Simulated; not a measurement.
System: ScAs2, space group P6/mmm (No. 191), 3 atoms in the cell.

```cif
data_structure
_symmetry_space_group_name_H-M 'P 1'
_symmetry_Int_Tables_number 1
_cell_length_a 4.8018
_cell_length_b 4.8018
_cell_length_c 2.8891
_cell_angle_alpha 90.000
_cell_angle_beta 90.000
_cell_angle_gamma 120.000
_cell_volume 57.69
loop_
_atom_site_label
_atom_site_type_symbol
_atom_site_fract_x
_atom_site_fract_y
_atom_site_fract_z
_atom_site_occupancy
Sc1 Sc 0.00000 0.00000 0.00000 1
As1 As 0.33333 0.66667 0.50000 1
As2 As 0.66667 0.33333 0.50000 1
```

Level of theory: DFT PBE, scalar-relativistic, plane waves, PAW, no spin polarisation, 12×12×16 k mesh, Gaussian smearing of 0.1 eV.

What will the band structure look like? The path is Γ–M–K–Γ–A–L–H–A|L–M|H–K.

A metal: 3 bands cross the Fermi level along this path. Bands cross the Fermi level on Γ–M, K–Γ, Γ–A, A–L, L–H, H–A, L–M and H–K, and not on M–K. At K the nearest levels lie 0.57 eV below and 2.33 eV above the Fermi level.

The structure is an invented one, so it need not be a known or stable phase.

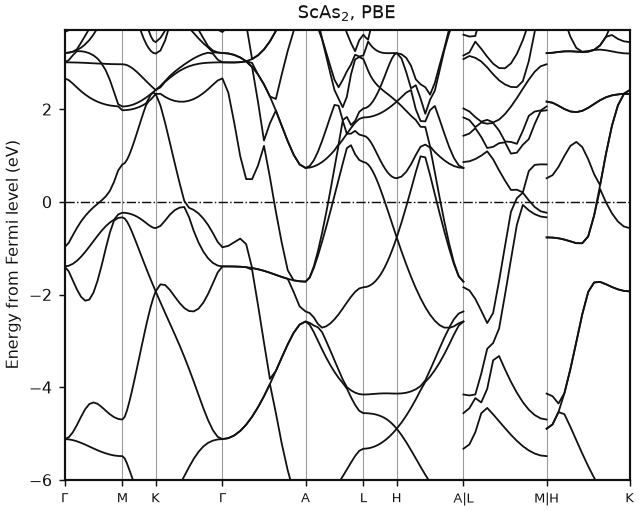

Band structure. Energies are counted from the Fermi level.

Run time: the PBE single point behind this (3 atoms in its input) needed 42 s of wall time on one thread of Arm Neoverse V2, with a peak memory of 0.56 GiB. Command: `dft run input.yaml --threads 1 --pin off --max-ram 2560MiB --backend cpu --events-out ev --progress --plain --runs-dir out`. The host was shared, and the program was a development build.
